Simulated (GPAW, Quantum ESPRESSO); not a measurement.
# Ag L₃ ELNES/XANES of CdAg (Pm-3m) from DFT

What does one-electron theory with a core hole give for the Ag L₃ edge of CdAg (Pm-3m)?

Program: GPAW 26.7.0. Level of theory: X-ray absorption from dipole matrix elements to empty bands, plane-wave PAW LDA. Results are calculated unless marked as measured.

### 1. The starting structure

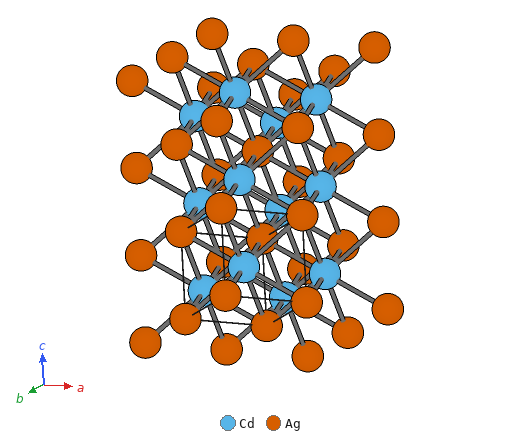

The starting structure, seen from a free direction (cadmium blue, silver orange). 2×2×3 cells are drawn. Some periodic images of atoms are drawn too.

Structure file:

```cif
data_structure
_symmetry_space_group_name_H-M 'P 1'
_symmetry_Int_Tables_number 1
_cell_length_a 3.3300
_cell_length_b 3.3300
_cell_length_c 3.3300
_cell_angle_alpha 90.000
_cell_angle_beta 90.000
_cell_angle_gamma 90.000
_cell_volume 36.93
loop_
_atom_site_label
_atom_site_type_symbol
_atom_site_fract_x
_atom_site_fract_y
_atom_site_fract_z
_atom_site_occupancy
Cd1 Cd 0.50000 0.50000 0.50000 1
Ag2 Ag 0.00000 0.00000 0.00000 1
```

### 2. The field without a hole

A plain self-consistent run shows whether there is a gap, which decides the set-up of the core-hole run.

The input, scf.py:

```python
import numpy as np
from ase import Atoms
from ase.parallel import parprint, paropen
from gpaw import GPAW, PW, FermiDirac, Mixer, MixerDif, setup_paths
from gpaw.test import gen
setup_paths.insert(0, '.')
gen('Ag', name='nch2p', xcname='LDA', corehole=(2, 1, 0), write_xml=True)
from gpaw.mpi import world
world.barrier()

atoms = Atoms('CdAg',
    cell=[[3.33, 0, 0],
     [0, 3.33, 0],
     [0, 0, 3.33]],
    scaled_positions=[[0.5, 0.5, 0.5],
     [0, 0, 0]],
    pbc=True)
atoms.calc = calc = GPAW(legacy_gpaw=True, mode=PW(500, force_complex_dtype=True), xc='LDA', setups={1: 'nch2p'},
    kpts={'size': (7, 7, 7), 'gamma': True}, occupations=FermiDirac(0.05),
    charge=0, mixer=Mixer(0.1, 5, 50), maxiter=150,
    convergence={'density': 0.0001, 'eigenstates': 1e-6}, txt='scf.txt')
energy = atoms.get_potential_energy() + calc.get_reference_energy()
ef = calc.get_fermi_level()
out = dict(energy=energy, fermi=ef, forces=atoms.get_forces().tolist())
parprint(f'all-electron energy {energy:.4f} eV, Fermi level {ef:.4f} eV')
ev = np.array([[calc.get_eigenvalues(k, s) for k in range(len(calc.get_ibz_k_points()))] for s in range(calc.get_number_of_spins())])
out['homo'], out['lumo'], out['counts'] = ev[ev < ef].max(), ev[ev > ef].min(), sorted(set((ev < ef).sum((0, 2)).tolist()))
out['filled'] = (ev[:, 0] < ef).sum(1).tolist()
import json
with paropen('out.json', 'w') as f:
    json.dump(out, f)
```

Run with:

```bash
OMP_NUM_THREADS=1 mpirun -n 4 gpaw python scf.py
```

Numbers of over 12 decimals in the logs are rounded to 6 here.

The log of the run:

```text
Input parameters:
  convergence: {density: 0.0001,
                eigenstates: 1e-06}
  kpts: {gamma: True,
         size: (7, 7, 7)}
  maxiter: 150
  mixer: {backend: pulay,
          beta: 0.1,
          method: separate,
          nmaxold: 5,
          weight: 50}
  mode: {ecut: 500.0,
         force_complex_dtype: True,
         name: pw}
  occupations: {fixmagmom: False,
                name: fermi-dirac,
                width: 0.05}
  setups: {1: nch2p}

Initialize ...

[... PAW data sets ...]

Reference energy: -296500.498905  # eV

Spin-paired calculation

[... convergence settings ...]
Symmetries present (total): 48
  [... symmetry matrices ...]

343 k-points: 7 x 7 x 7 Monkhorst-Pack grid
20 k-points in the irreducible part of the Brillouin zone
       k-points in crystal coordinates                weights
   0:     0.00000000    0.00000000    0.00000000          1/343
   1:     0.14285714    0.00000000    0.00000000          6/343
   2:     0.14285714    0.14285714    0.00000000         12/343
   3:     0.14285714    0.14285714    0.14285714          8/343
   4:     0.28571429    0.00000000    0.00000000          6/343
   5:     0.28571429    0.14285714    0.00000000         24/343
   6:     0.28571429    0.14285714    0.14285714         24/343
   7:     0.28571429    0.28571429    0.00000000         12/343
   8:     0.28571429    0.28571429    0.14285714         24/343
   9:     0.28571429    0.28571429    0.28571429          8/343
          ...
  19:     0.42857143    0.42857143    0.42857143          8/343

Wave functions: Plane wave expansion
  Cutoff energy: 500.000 eV
  Number of coefficients (min, max): 925, 947
  Pulay-stress correction: 0.000000 eV/Ang^3 (de/decut=0.000000)
  Using FFTW library
  Wavefunction extrapolation:
    Improved wavefunction reuse through dual PAW basis

Occupation numbers: Fermi-Dirac:
  width: 0.0500  # eV

Eigensolver
   Davidson(niter=2)

Densities:
  Coarse grid: 18*18*18 grid
  Fine grid: 36*36*36 grid
  Total Charge: 0.000000

Density mixing:
  Method: separate
  Backend: pulay
  Linear mixing parameter: 0.1
  old densities: 5
  Width of damping distribution: 1.1
  Damping of long wavelength oscillations: 50

[... Hamiltonian set-up ...]
Number of atoms: 2
Number of atomic orbitals: 21
Number of bands in calculation: 21
Number of valence electrons: 29
Bands to converge: occupied

... initialized

Initializing position-dependent things.

Density initialized from atomic densities
Creating initial wave functions:
  21 bands from LCAO basis set

Positions:
   0 Cd     1.665000    1.665000    1.665000    ( 0.0000,  0.0000,  0.0000)
   1 Ag     0.000000    0.000000    0.000000    ( 0.0000,  0.0000,  0.0000)

Unit cell:
           periodic     x           y           z      points  spacing
  1. axis:    yes    3.330000    0.000000    0.000000    18     0.1850
  2. axis:    yes    0.000000    3.330000    0.000000    18     0.1850
  3. axis:    yes    0.000000    0.000000    3.330000    18     0.1850

  Lengths:   3.330000   3.330000   3.330000
  Angles:   90.000000  90.000000  90.000000

Effective grid spacing dv^(1/3) = 0.1850

iter:   1    -6.197388
iter:   2    -6.023585   -2.19  -1.46
iter:   3    -5.821214   -2.28  -1.53
iter:   4    -5.825365   -2.91  -1.83
iter:   5    -5.807483   -2.93  -1.97
iter:   6    -5.796081   -3.33  -2.97
iter:   7    -5.795932c  -5.25  -3.35
iter:   8    -5.796419c  -4.35  -3.51
iter:   9    -5.795795c  -4.81  -3.58
iter:  10    -5.795792c  -6.47c -4.44c

Converged after 10 iterations.

Dipole moment: (0.000000, -0.000000, -0.000000) |e|*Ang

Energy contributions relative to reference atoms: (reference = -296500.498905)

Kinetic:         -1.450042
Potential:       +1.551278
External:        +0.000000
XC:              -6.137538
Entropy (-ST):   -0.005507
Local:           +0.243262
SIC:             +0.000000
--------------------------
Free energy:     -5.798545
Extrapolated:    -5.795792

Showing only first 2 kpts
 Kpt  Band  Eigenvalues  Occupancy
  0    12      3.90338    2.00000
  0    13      3.90338    2.00000
  0    14     13.06487    0.00000
  0    15     13.06487    0.00000

  1    12      3.75842    2.00000
  1    13      3.86958    2.00000
  1    14     11.07404    0.00000
  1    15     13.62290    0.00000

Fermi level: 8.24825

No gap
No difference between direct/indirect transitions

Forces in eV/Ang:
  0 Cd    0.00000    0.00000    0.00000
  1 Ag    0.00000    0.00000    0.00000
Scalar-relativistic atomic LDA calculation for Ag (Silver, Z=47)
Core hole in 2p state (2p occupation: 6.0)
750 radial gridpoints.
|------------------------------------------------|
|------------------------------------------------|
[... the atom generator's iteration count ...]

Energy contributions:
-------------------------
Kinetic:    +5510.000836
XC:          -144.101411
Potential: -10674.873107
-------------------------
Total:      -5308.973682

state      eigenvalue         ekin         rmax
-----------------------------------------------
1s^2.0 :  -928.776947  1179.357643        0.020
2s^2.0 :  -136.824728   242.894140        0.114
2p^6.0 :  -122.903624   232.029195        0.091
3s^2.0 :   -25.066491    67.390895        0.333
3p^6.0 :   -20.478896    62.614659        0.326
3d^10.0:   -13.189680    56.492786        0.273
4s^2.0 :    -3.490816    17.123243        0.822
4p^6.0 :    -2.156374    14.169811        0.875
4d^10.0:    -0.281652     7.720670        1.037
5s^1.0 :    -0.173029     1.452445        2.486
5p^0.0 :    -0.031010     0.511555        3.670
-----------------------------------------------
(units: Bohr and Hartree)

Generating PAW setup
Kinetic energy of the core from tauc = 5480.834994470543
Cutoffs:
rc(s)=2.430
rc(p)=2.510
rc(d)=2.230
rc(vbar)=2.460
rc(comp)=2.370
rc(nct)=2.510

Kinetic energy of the core states: 5346.322821
Charge: 0.0
Core electrons: 30.0
Valence electrons: 17.0
Pseudo-core charge: 0.069447
Shape function alpha=1.780
Pseudo-electron charge 6.189384
state    eigenvalue         norm
--------------------------------
5s(1) :    -0.173029     1.052842
*s    :     0.826971
4p(6) :    -2.156374     0.098157
5p(0) :    -0.031010     1.000632
4d(10):    -0.281652     0.447815
*d    :     0.718348
--------------------------------

Diagonalizing with gridspacing h=0.050

state   all-electron     PAW
-------------------------------
5s:      -0.173029    -0.173164
4p:      -2.156374    -2.156890
4d:      -0.281652    -0.282465
*f:                    0.070818
-------------------------------
all-electron energy -296506.2947 eV, Fermi level 8.2483 eV
```

It took 7 s on 4 MPI ranks of Arm Neoverse V1, shared host; peak memory 0.17 GiB; 28 s of CPU time.

The mesh shows no gap, so the system is treated as a metal and the core electron is put at the Fermi level (neutral cell).

### 3. Spectrum without a core hole, Ag atom 2

This cheap baseline ignores the attraction of the hole: it shows the absorber's empty states as they are in the ground state. The data set with a hole of occupation 0 only carries the core orbital.

The absorber has 8 Cd at 2.88 Å and 6 Ag at 3.33 Å (cube and octahedron, as in bcc, site symmetry m-3m).

The input, xas.py:

```python
import numpy as np
from ase import Atoms
from ase.parallel import parprint, paropen
from gpaw import GPAW, PW, FermiDirac, Mixer, MixerDif, setup_paths
from gpaw.test import gen
setup_paths.insert(0, '.')
gen('Ag', name='nch2p', xcname='LDA', corehole=(2, 1, 0), write_xml=True)
from gpaw.mpi import world
world.barrier()

atoms = Atoms('CdAg',
    cell=[[3.33, 0, 0],
     [0, 3.33, 0],
     [0, 0, 3.33]],
    scaled_positions=[[0.5, 0.5, 0.5],
     [0, 0, 0]],
    pbc=True)
atoms.calc = calc = GPAW(legacy_gpaw=True, mode=PW(500, force_complex_dtype=True), xc='LDA', setups={1: 'nch2p'},
    kpts={'size': (10, 10, 10), 'gamma': True}, occupations=FermiDirac(0.1),
    charge=0, mixer=Mixer(0.1, 5, 50), maxiter=150,
    convergence={'density': 0.0001, 'eigenstates': 1e-6}, txt='scf.txt')
energy = atoms.get_potential_energy() + calc.get_reference_energy()
ef = calc.get_fermi_level()
out = dict(energy=energy, fermi=ef, forces=atoms.get_forces().tolist())
parprint(f'all-electron energy {energy:.4f} eV, Fermi level {ef:.4f} eV')
ev = np.array([[calc.get_eigenvalues(k, s) for k in range(len(calc.get_ibz_k_points()))] for s in range(calc.get_number_of_spins())])
out['homo'], out['lumo'], out['counts'] = ev[ev < ef].max(), ev[ev > ef].min(), sorted(set((ev < ef).sum((0, 2)).tolist()))
out['filled'] = (ev[:, 0] < ef).sum(1).tolist()

from ase.units import Ha
from gpaw.xas import dipole_matrix_elements
nb = int(calc.get_number_of_electrons() / 2) + 25
top = nb
nscf = calc.fixed_density(kpts={'size': (9, 9, 9), 'gamma': True},
    convergence={'eigenstates': 1.0}, txt='nscf.txt')
nscf.diagonalize_full_hamiltonian(nbands=nb)
cell = atoms.cell.array
ops = [cell.T @ U.T @ np.linalg.inv(cell.T) for U in nscf.wfs.kd.symmetry.op_scc]
E = np.arange(-25, 34, 0.1)
fwhm = np.interp(E, [4, 25], [2.4, 3.5])
Y, X, zero, highest = 0, 0, 1e9, 1e9
for spin in range(nscf.get_number_of_spins()):
    wfs = nscf.wfs
    mine = wfs.bd.get_slice()  # this rank's bands
    A = dipole_matrix_elements(wfs.setups[1])
    eps = np.zeros((wfs.kd.nibzkpts, nb))
    d = np.zeros((3, A.shape[1], wfs.kd.nibzkpts, nb), complex)
    for kpt in wfs.kpt_u:
        if kpt.s == spin and 1 in kpt.P_ani:
            eps[kpt.k, mine] = kpt.eps_n * Ha
            d[:, :, kpt.k, mine] = (kpt.weight * wfs.nspins / 2) ** 0.5 * np.inner(A, kpt.P_ani[1])
    world.sum(eps)
    world.sum(d)
    T = np.einsum('amkn,bmkn->abkn', d, d.conj()).real
    T = sum(np.einsum('ai,ijkn,bj->abkn', R, T, R) for R in ops) / len(ops)
    empty = eps > ef
    zero, highest = min(zero, eps[empty].min()), min(highest, eps[:, top - 1].min())
    lines = [(eps, T, empty)] if spin == 0 else lines + [(eps, T, empty)]
for eps, T, empty in lines:
    f = np.einsum('aakn->akn', T).reshape(3, -1)
    x = eps.ravel() - zero
    w = np.interp(x, E, fwhm) / 2.35482
    g = np.exp(-0.5 * ((E[:, None] - x) / w) ** 2) / (w * (2 * np.pi) ** 0.5)
    Y = Y + (f * empty.ravel()) @ g.T
    X = X + (f * ~empty.ravel()) @ g.T
out.update(E=E.round(2).tolist(), xas=Y.tolist(), xes=X.tolist(), zero=zero, valid=highest - zero, nk=len(eps), nb=nb)
for i in range(0, len(E), 10):
    parprint(f'{E[i]:7.2f}', *(f'{v:10.3e}' for v in Y[:, i]))
import json
with paropen('out.json', 'w') as f:
    json.dump(out, f)
```

Run with:

```bash
OMP_NUM_THREADS=1 mpirun -n 4 gpaw python xas.py
```

The log of the run:

```text
Input parameters:
  convergence: {density: 0.0001,
                eigenstates: 1e-06}
  kpts: {gamma: True,
         size: (10, 10, 10)}
  maxiter: 150
  mixer: {backend: pulay,
          beta: 0.1,
          method: separate,
          nmaxold: 5,
          weight: 50}
  mode: {ecut: 500.0,
         force_complex_dtype: True,
         name: pw}
  occupations: {fixmagmom: False,
                name: fermi-dirac,
[...]
*d    :     0.718348
--------------------------------

Diagonalizing with gridspacing h=0.050

state   all-electron     PAW
-------------------------------
5s:      -0.173029    -0.173164
4p:      -2.156374    -2.156890
4d:      -0.281652    -0.282465
*f:                    0.070818
-------------------------------
all-electron energy -296506.2822 eV, Fermi level 8.2016 eV
[...]
32.00  3.721e-06  3.721e-06  3.721e-06
  33.00  4.204e-06  4.204e-06  4.204e-06
[key lines of the parts left out:]
Converged after 10 iterations.
Dipole moment: (-0.000000, -0.000000, -0.000000) |e|*Ang
Free energy:     -5.792926
Fermi level: 8.20157
```

Elapsed: 28 s, on 4 MPI ranks; peak memory 0.28 GiB; 1.9 min of CPU time.

The Ag L₃ spectrum, Ag atom 2, no core hole (energy from the lowest empty level; intensity scaled to a mean of 1 over the first 20 eV):

| E (eV) | intensity |
| --- | --- |
| -2.0 | 0.03 |
| -0.5 | 0.32 |
| 1.0 | 0.85 |
| 2.5 | 1.14 |
| 4.0 | 1.05 |
| 5.5 | 1.00 |
| 7.0 | 0.94 |
| 8.5 | 0.87 |
| 10.0 | 0.92 |
| 11.5 | 1.02 |
| 13.0 | 0.94 |
| 14.5 | 0.77 |
| 16.0 | 0.91 |
| 17.5 | 1.26 |
| 19.0 | 1.36 |
| 20.5 | 1.22 |
| 22.0 | 1.12 |
| 23.5 | 1.15 |
| 25.0 | 1.18 |
| 26.5 | 1.08 |
| 28.0 | 0.93 |
| 29.5 | 0.86 |
| 31.0 | 0.88 |

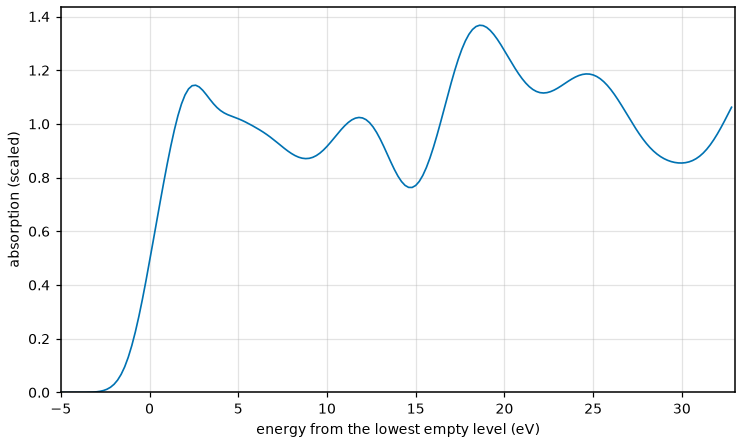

The Ag L₃ edge, Ag atom 2, no core hole: main maxima at 2.6, 18.6 and 24.6 eV.

Main maxima below 30 eV (height): 2.6 eV (1.14), 11.8 eV (1.02), 18.6 eV (1.37) and 24.6 eV (1.19). At an L edge the dipole rule selects empty d and s states; the absorber's d shell is nominally full, so the onset shows only d character mixed into the empty bands.

The same matrix elements for filled bands give the Ag L₃ emission of Ag atom 2 (ground-state approximation; energy from the lowest empty level, largest value 1):

| E (eV) | emission |
| --- | --- |
| -24.0 | 0.00 |
| -22.5 | 0.00 |
| -21.0 | 0.00 |
| -19.5 | 0.00 |
| -18.0 | 0.00 |
| -16.5 | 0.00 |
| -15.0 | 0.00 |
| -13.5 | 0.00 |
| -12.0 | 0.00 |
| -10.5 | 0.01 |
| -9.0 | 0.02 |
| -7.5 | 0.08 |
| -6.0 | 0.60 |
| -4.5 | 0.95 |
| -3.0 | 0.29 |
| -1.5 | 0.06 |
| 0.0 | 0.02 |
| 1.5 | 0.00 |
| 3.0 | 0.00 |

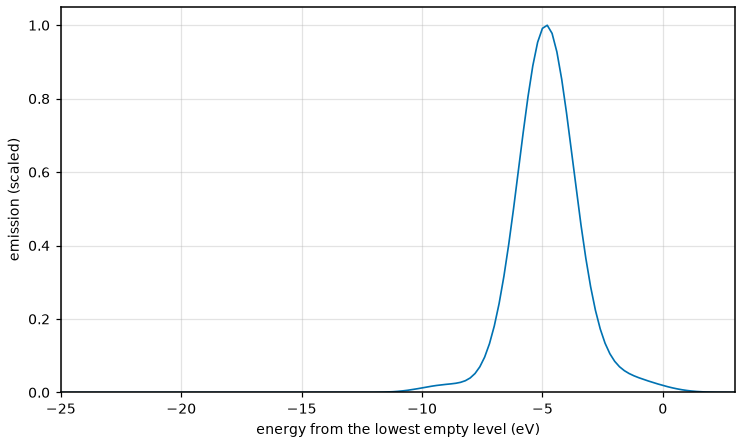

X-ray emission from the filled bands.

Emission maxima: -4.8 eV (1.00).

### 4. Supercell without a hole, the energy reference

The photon energy needs a difference of total energies, so the cell and mesh of the coming hole run are first run without a hole.

Edit scf.py of step 2 so:

```diff
@@ -10,11 +10,25 @@
 
-atoms = Atoms('CdAg',
-    cell=[[3.33, 0, 0],
-     [0, 3.33, 0],
-     [0, 0, 3.33]],
-    scaled_positions=[[0.5, 0.5, 0.5],
-     [0, 0, 0]],
+atoms = Atoms('Cd8Ag8',
+    cell=[[6.66, 0, 0],
+     [0, 6.66, 0],
+     [0, 0, 6.66]],
+    scaled_positions=[[0.25, 0.25, 0.25],
+     [0.25, 0.25, 0.75],
+     [0.25, 0.75, 0.25],
+     [0.75, 0.25, 0.25],
+     [0.25, 0.75, 0.75],
+     [0.75, 0.25, 0.75],
+     [0.75, 0.75, 0.25],
+     [0.75, 0.75, 0.75],
+     [0, 0, 0],
+     [0, 0, 0.5],
+     [0, 0.5, 0],
+     [0.5, 0, 0],
+     [0, 0.5, 0.5],
+     [0.5, 0, 0.5],
+     [0.5, 0.5, 0],
+     [0.5, 0.5, 0.5]],
     pbc=True)
-atoms.calc = calc = GPAW(legacy_gpaw=True, mode=PW(500, force_complex_dtype=True), xc='LDA', setups={1: 'nch2p'},
-    kpts={'size': (7, 7, 7), 'gamma': True}, occupations=FermiDirac(0.05),
+atoms.calc = calc = GPAW(legacy_gpaw=True, mode=PW(500, force_complex_dtype=True), xc='LDA', setups={8: 'nch2p'},
+    kpts={'size': (4, 4, 4), 'gamma': True}, occupations=FermiDirac(0.1),
     charge=0, mixer=Mixer(0.1, 5, 50), maxiter=150,
```

Run with:

```bash
OMP_NUM_THREADS=1 mpirun -n 4 gpaw python scf.py
```

The log of the run:

```text
Input parameters:
  convergence: {density: 0.0001,
                eigenstates: 1e-06}
  kpts: {gamma: True,
         size: (4, 4, 4)}
  maxiter: 150
  mixer: {backend: pulay,
          beta: 0.1,
          method: separate,
          nmaxold: 5,
          weight: 50}
  mode: {ecut: 500.0,
         force_complex_dtype: True,
         name: pw}
  occupations: {fixmagmom: False,
                name: fermi-dirac,
[...]
*s    :     0.826971
4p(6) :    -2.156374     0.098157
5p(0) :    -0.031010     1.000632
4d(10):    -0.281652     0.447815
*d    :     0.718348
--------------------------------

Diagonalizing with gridspacing h=0.050

state   all-electron     PAW
-------------------------------
5s:      -0.173029    -0.173164
4p:      -2.156374    -2.156890
4d:      -0.281652    -0.282465
*f:                    0.070818
-------------------------------
all-electron energy -2372050.4112 eV, Fermi level 7.9910 eV
[key lines of the parts left out:]
Converged after 10 iterations.
Dipole moment: (-0.000000, -0.000000, 0.000000) |e|*Ang
Free energy:    -46.474872
Fermi level: 7.99098
```

It took 85 s on 4 MPI ranks; peak memory 0.34 GiB; 5.7 min of CPU time.

Reference energy: -2372050.411 eV with the cores included.

(Continued in part 2 of 2.)

[Banner, clock and machine lines of the logs are left out without a mark of their own.]

[Logs are printed without paths, hosts, clocks, repeated set-up lines and the standing remarks that a program may print on its own settings, such as how far it seeks lower states.]

[Hosts, paths, dates, database ids (printed as entryN), source tags and the programs' standing remarks are cut or masked in the printed files.]

[Lists of maxima count a maximum above −3 eV only where it reaches 4 % of the highest in the window and stands out from its surroundings by 2 % of it (1.5 % where it reaches 55 %); shoulders and weaker maxima are passed over, and of the rest the first, up to two pre-edge ones and the few strongest are named.]

[This study's Quantum ESPRESSO runs used version 7.5.]
